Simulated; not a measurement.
**C4H2F4: a spread of methods and bases**

Aim: run C4H2F4 under a spread of inputs, and see what each costs and gives.

Computed with an electronic-structure code, Gaussian basis. Level: the settings change from run to run.

### 1 The relaxed structure

The geometry comes from an earlier relaxation with PBE0-D4 in a triple-zeta def2 set; it is a stationary point, not always the lowest conformer.

SMILES `F/C=C(/F)C=C(F)F`, 10 atoms, charge 0, spin multiplicity 1.

Atoms are counted from 1 here; the program's logs count them from 0.

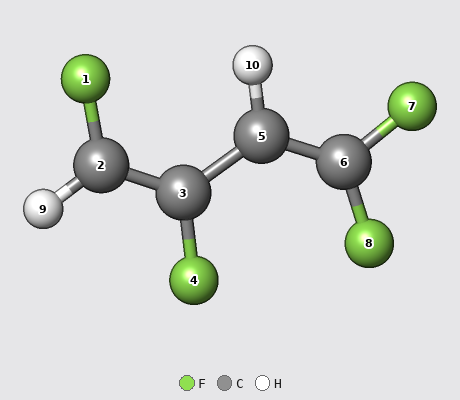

The geometry (fluorine green, carbon grey, hydrogen white); atoms are numbered from 1 in the order of the file.

### 2 HF/def2-TZVPP

in.yaml

```yaml
crystal:
  periodic: [false, false, false]
  atoms:
    - {symbol: F, position_ang: [0.021080, 1.427847, 2.069873]}
    - {symbol: C, position_ang: [0.520567, 0.220965, 1.791367]}
    - {symbol: C, position_ang: [0.364405, -0.314543, 0.583076]}
    - {symbol: F, position_ang: [0.892492, -1.527560, 0.378570]}
    - {symbol: C, position_ang: [-0.324065, 0.303053, -0.518063]}
    - {symbol: C, position_ang: [-0.490341, -0.215079, -1.727732]}
    - {symbol: F, position_ang: [-1.131211, 0.405090, -2.689046]}
    - {symbol: F, position_ang: [-0.064076, -1.375424, -2.145713]}
    - {symbol: H, position_ang: [1.041944, -0.258249, 2.608175]}
    - {symbol: H, position_ang: [-0.747695, 1.282600, -0.347604]}
basis:
  gaussian: {orbitals: def2-TZVPP}
hamiltonian: {xc: {name: HF}}
output: {forces: true}
```

On the command line:

```
$ dft run in.yaml --threads 4 --pin off --events-out ev --progress --plain --max-ram 11315MiB
```

The log of the run, shortened:

```text
Functional definition: HF
  name "HF"
  cite "Fock, Z. Phys. 61, 126 (1930) doi:10.1007/BF01340294"
  parent pbe
[...]
1838 factors; their error is unknown
[...]
mean field -14981.37489809 eV, -550.5553727641 hartree, gradient 1.0e-5 eV, S^2 0.000000; 0 other end points of the search recorded, 0 dependent functions left out
[...]
reference -14981.37489809 eV, -550.5553727641 hartree; 31, 31 occupied and 245, 245 virtual orbitals, 1838 factors
Total energy: -14981.37489809 eV, -550.5553727641 hartree
Atom 0 at     0.021080     1.427847     2.069873 Å, force     0.270916    -0.654352    -0.151710 eV/Å
Atom 1 at     0.520567     0.220965     1.791367 Å, force    -0.137178    -0.204165    -0.683974 eV/Å
Atom 2 at     0.364405    -0.314543     0.583076 Å, force     0.694480    -0.336898     1.517282 eV/Å
Atom 3 at     0.892492    -1.527560     0.378570 Å, force    -0.341740     0.764786     0.103124 eV/Å
Atom 4 at    -0.324065     0.303053    -0.518063 Å, force    -0.571543     0.152824    -1.422690 eV/Å
Atom 5 at    -0.490341    -0.215079    -1.727732 Å, force     0.014948     0.018912     0.070454 eV/Å
Atom 6 at    -1.131211     0.405090    -2.689046 Å, force     0.565705    -0.597226     0.778244 eV/Å
Atom 7 at    -0.064076    -1.375424    -2.145713 Å, force    -0.410690     1.012422     0.252631 eV/Å
Atom 8 at     1.041944    -0.258249     2.608175 Å, force    -0.250477     0.249358    -0.364357 eV/Å
Atom 9 at    -0.747695     1.282600    -0.347604 Å, force     0.165580    -0.405661    -0.099004 eV/Å
Dipole moment:     0.004874     0.095969     0.149486 e Å
```

Run time: 5.5 s. Hardware: 4 threads of Arm Neoverse V1, shared host; peak memory 0.91 GiB.

Largest force 1.702 eV/Å, dipole 0.85 D.

### 3 MP2/def2-TZVPD

This run has multiplicity 3, restricted open-shell orbitals, atoms shaken by 0.15 Å, correlated electrons set to all, the search for lower states set to full.

in.yaml

```yaml
crystal:
  periodic: [false, false, false]
  atoms:
    - {symbol: F, position_ang: [-0.048517, 1.491571, 2.377794]}
    - {symbol: C, position_ang: [0.567310, 0.250893, 1.589340]}
    - {symbol: C, position_ang: [0.115435, -0.584440, 0.259905]}
    - {symbol: F, position_ang: [0.745856, -1.597758, 0.411710]}
    - {symbol: C, position_ang: [-0.271807, 0.256217, -0.565369]}
    - {symbol: C, position_ang: [-0.316741, -0.277087, -1.416965]}
    - {symbol: F, position_ang: [-0.830561, 0.406255, -2.597183]}
    - {symbol: F, position_ang: [-0.158476, -1.356235, -1.899983]}
    - {symbol: H, position_ang: [1.234504, -0.325943, 2.523886]}
    - {symbol: H, position_ang: [-0.710411, 1.404387, -0.448799]}
basis:
  gaussian: {orbitals: def2-TZVPD}
magnetization: {spin_polarized: false, initial_magnetization: 2}
hamiltonian: {xc: {name: HF}}
correlation: {method: mp2, electrons: all}
scf: {lower_state_search: full}
output: {forces: true}
```

Same command.

The log of the run, shortened:

```text
Functional definition: HF
  name "HF"
  cite "Fock, Z. Phys. 61, 126 (1930) doi:10.1007/BF01340294"
  parent pbe
[...]
2129 factors; integrals over basis functions are off by at most 8.8e-4 eV
[...]
mean field -14965.73985980 eV, -549.9807957049 hartree, gradient 3.3e-6 eV, S^2 2.000000; 9 other end points of the search recorded, 0 dependent functions left out
[...]
reference -14965.73985980 eV, -549.9807957049 hartree; 32, 30 occupied and 294, 296 virtual orbitals, 2129 factors
second order -47.25508057 eV of doubles, -0.15341436 eV of singles
[...]
Total energy: -15013.14835473 eV, -551.7230257590 hartree
Atom 0 at    -0.048517     1.491571     2.377794 Å, force     0.903585    -3.653704    -2.985926 eV/Å
Atom 1 at     0.567310     0.250893     1.589340 Å, force     1.745238     0.811012     5.703703 eV/Å
Atom 2 at     0.115435    -0.584440     0.259905 Å, force    -0.577199     3.189703    16.723982 eV/Å
Atom 3 at     0.745856    -1.597758     0.411710 Å, force     4.222153    -7.078776    -1.289309 eV/Å
Atom 4 at    -0.271807     0.256217    -0.565369 Å, force    -1.386464    31.409108    33.077545 eV/Å
Atom 5 at    -0.316741    -0.277087    -1.416965 Å, force    -6.193840   -15.189615   -47.155750 eV/Å
Atom 6 at    -0.830561     0.406255    -2.597183 Å, force    -0.020918     0.479703     0.110257 eV/Å
Atom 7 at    -0.158476    -1.356235    -1.899983 Å, force     1.812212    -8.109834    -1.358686 eV/Å
Atom 8 at     1.234504    -0.325943     2.523886 Å, force    -2.197857     1.624546    -3.111260 eV/Å
Atom 9 at    -0.710411     1.404387    -0.448799 Å, force     1.693090    -3.482144     0.285445 eV/Å
Dipole moment:     0.166541    -0.329640     0.041193 e Å
```

It took 4.6 min on 4 threads of Arm Neoverse V1, shared host; peak memory 1.9 GiB.

Largest force 49.927 eV/Å, dipole 1.78 D.

### 4 PBE/ANO-RCC-VTZP

Options: a point charge of 0.50 e beside it.

in.yaml

```yaml
crystal:
  periodic: [false, false, false]
  atoms:
    - {symbol: F, position_ang: [0.021080, 1.427847, 2.069873]}
    - {symbol: C, position_ang: [0.520567, 0.220965, 1.791367]}
    - {symbol: C, position_ang: [0.364405, -0.314543, 0.583076]}
    - {symbol: F, position_ang: [0.892492, -1.527560, 0.378570]}
    - {symbol: C, position_ang: [-0.324065, 0.303053, -0.518063]}
    - {symbol: C, position_ang: [-0.490341, -0.215079, -1.727732]}
    - {symbol: F, position_ang: [-1.131211, 0.405090, -2.689046]}
    - {symbol: F, position_ang: [-0.064076, -1.375424, -2.145713]}
    - {symbol: H, position_ang: [1.041944, -0.258249, 2.608175]}
    - {symbol: H, position_ang: [-0.747695, 1.282600, -0.347604]}
basis:
  gaussian: {orbitals: ANO-RCC-VTZP, point_charges: [{charge: 0.50, position_ang: [4.966, 0.531, -0.985]}]}
hamiltonian: {xc: {name: PBE}}
output: {forces: true}
```

Launched as before.

The log of the run, shortened:

```text
Functional definition: PBE
  name "PBE"
  cite "Perdew, Burke & Ernzerhof, Phys. Rev. Lett. 77, 3865 (1996) doi:10.1103/PhysRevLett.77.3865"
  parent pbe
[...]
1806 factors; their error is unknown
[...]
mean field -15049.22218056 eV, -553.0487144065 hartree, gradient 3.1e-5 eV, S^2 0.000000; 0 other end points of the search recorded, 0 dependent functions left out
[...]
reference -15049.22225548 eV, -553.0487171597 hartree; 31, 31 occupied and 237, 237 virtual orbitals, 1806 factors
Total energy: -15049.22225548 eV, -553.0487171597 hartree
Relativity: scalar
Atom 0 at     0.021080     1.427847     2.069873 Å, force    -0.231021     0.610168     0.174781 eV/Å
Atom 1 at     0.520567     0.220965     1.791367 Å, force     0.253301    -0.105173     0.460659 eV/Å
Atom 2 at     0.364405    -0.314543     0.583076 Å, force    -0.392427     0.387717    -0.516774 eV/Å
Atom 3 at     0.892492    -1.527560     0.378570 Å, force     0.397669    -0.806651    -0.120526 eV/Å
Atom 4 at    -0.324065     0.303053    -0.518063 Å, force     0.162611     0.149788     0.571772 eV/Å
Atom 5 at    -0.490341    -0.215079    -1.727732 Å, force    -0.087282     0.115244     0.007608 eV/Å
Atom 6 at    -1.131211     0.405090    -2.689046 Å, force    -0.404828     0.411699    -0.588270 eV/Å
Atom 7 at    -0.064076    -1.375424    -2.145713 Å, force     0.326271    -0.832050    -0.265882 eV/Å
Atom 8 at     1.041944    -0.258249     2.608175 Å, force     0.092202    -0.124477     0.220221 eV/Å
Atom 9 at    -0.747695     1.282600    -0.347604 Å, force    -0.106846     0.203545     0.054462 eV/Å
Dipole moment:    -0.093924     0.085227     0.101707 e Å
```

Run time: 8.5 s. Hardware: 4 threads of Arm Neoverse V1, shared host; peak memory 0.59 GiB.

Largest force 0.932 eV/Å, dipole 0.78 D.

### 5 SPW92/cc-pVTZ-DK

This run has density fitting with def2-universal-jkfit, high accuracy.

in.yaml, as its differences from that of step 4:

```diff
@@ -14,4 +14,4 @@
 basis:
-  gaussian: {orbitals: ANO-RCC-VTZP, point_charges: [{charge: 0.50, position_ang: [4.966, 0.531, -0.985]}]}
-hamiltonian: {xc: {name: PBE}}
-output: {forces: true}
+  gaussian: {orbitals: cc-pVTZ-DK, fitting: {mean_field: def2-universal-jkfit}}
+hamiltonian: {xc: {name: SPW92}}
+accuracy: high
```

The command is unchanged.

The log of the run:

```text
Functional definition: SPW92
  name "SPW92"
  cite "Dirac, Proc. Camb. Phil. Soc. 26, 376 (1930) doi:10.1017/S0305004100016108"
  cite "Slater, Phys. Rev. 81, 385 (1951) doi:10.1103/PhysRev.81.385"
  cite "Perdew & Wang, Phys. Rev. B 45, 13244 (1992) doi:10.1103/PhysRevB.45.13244"
  exchange = slater_x
  correlation = pw_c
644 factors; integrals over basis functions are off by at most 9.0e-1 eV
mean field evaluation 1: about -14946.9994 eV, gradient 6.6e1 eV
mean field evaluation 2: about -14931.1566 eV, gradient 9.7e1 eV
mean field evaluation 4: about -14956.2709 eV, gradient 8.1e0 eV
mean field evaluation 8: about -14956.4254 eV, gradient 1.3e-1 eV
mean field evaluation 16: about -14956.4219 eV, gradient 4.0e-4 eV
mean field -14956.42189154 eV, -549.6383666873 hartree, gradient 5.1e-8 eV, S^2 0.000000; 0 other end points of the search recorded, 0 dependent functions left out
reference -14956.42189441 eV, -549.6383667925 hartree; 31, 31 occupied and 237, 237 virtual orbitals, 644 factors
Total energy: -14956.42189441 eV, -549.6383667925 hartree
Relativity: scalar
```

Wall time 2.8 s (4 threads of Arm Neoverse V1, shared host); peak memory 0.39 GiB.

### 6 B2PLYP/cc-pVTZ

Options: atoms shaken by 0.15 Å, a grid of angular degree 11, high accuracy.

in.yaml

```yaml
crystal:
  periodic: [false, false, false]
  atoms:
    - {symbol: F, position_ang: [0.037616, 1.500040, 2.363280]}
    - {symbol: C, position_ang: [0.515361, 0.529592, 1.810868]}
    - {symbol: C, position_ang: [0.207816, -0.352559, 0.688281]}
    - {symbol: F, position_ang: [0.844460, -1.592454, 0.196570]}
    - {symbol: C, position_ang: [-0.361001, 0.419366, -0.724363]}
    - {symbol: C, position_ang: [-0.423755, -0.077457, -1.503173]}
    - {symbol: F, position_ang: [-0.950123, 0.744981, -2.687378]}
    - {symbol: F, position_ang: [-0.203864, -1.552767, -2.307848]}
    - {symbol: H, position_ang: [0.938844, -0.291472, 2.487814]}
    - {symbol: H, position_ang: [-0.772108, 1.089614, -0.508880]}
basis:
  gaussian: {orbitals: cc-pVTZ, final_grid: {core_spheres: 5, valence_spheres: 4, degree: 11}}
hamiltonian: {xc: {name: B2PLYP}}
accuracy: high
output: {forces: true}
```

Launched as before.

The log of the run, shortened:

```text
Functional definition: B2PLYP
  name "B2PLYP"
  cite "Grimme, J. Chem. Phys. 124, 034108 (2006) doi:10.1063/1.2148954"
  cite "Becke, Phys. Rev. A 38, 3098 (1988) doi:10.1103/PhysRevA.38.3098"
  cite "Lee, Yang & Parr, Phys. Rev. B 37, 785 (1988) doi:10.1103/PhysRevB.37.785"
[...]
4728 factors; integrals over basis functions are off by at most 6.3e-8 eV
[...]
mean field -15009.57402398 eV, -551.5916715267 hartree, gradient 3.7e-8 eV, S^2 0.000000; 0 other end points of the search recorded, 0 dependent functions left out; unrestricted orbitals would lower it
8 core orbitals not correlated: weight in the atoms' cores, before any rotation towards them, 1.000 or more for the frozen orbitals, at most 0.000 for the correlated occupied ones
reference -15009.57405435 eV, -551.5916726428 hartree; 23, 23 occupied and 237, 237 virtual orbitals, 4728 factors
[...]
Atom 0 at     0.037616     1.500040     2.363280 Å, force    -2.637151     4.889187     1.159033 eV/Å
Atom 1 at     0.515361     0.529592     1.810868 Å, force     3.092928   -12.189832    -3.181778 eV/Å
Atom 2 at     0.207816    -0.352559     0.688281 Å, force     0.314276     3.217894    -2.567121 eV/Å
Atom 3 at     0.844460    -1.592454     0.196570 Å, force    -1.200094     3.645578     2.782595 eV/Å
Atom 4 at    -0.361001     0.419366    -0.724363 Å, force    15.405994    19.713905    63.948270 eV/Å
Atom 5 at    -0.423755    -0.077457    -1.503173 Å, force    -6.037896   -40.956430   -72.122322 eV/Å
Atom 6 at    -0.950123     0.744981    -2.687378 Å, force     0.731199    -2.386569     1.293410 eV/Å
Atom 7 at    -0.203864    -1.552767    -2.307848 Å, force    -0.411700     4.596232     3.195509 eV/Å
Atom 8 at     0.938844    -0.291472     2.487814 Å, force     0.217091     1.766599     0.021183 eV/Å
Atom 9 at    -0.772108     1.089614    -0.508880 Å, force    -9.474648    17.703436     5.471219 eV/Å
Dipole moment:     0.101854     0.445728     1.070197 e Å
```

Run time: 66 s. Hardware: 4 threads of Arm Neoverse V1, shared host; peak memory 2.2 GiB.

Largest force 83.160 eV/Å, dipole 5.59 D.

[end of part 1 of 2]
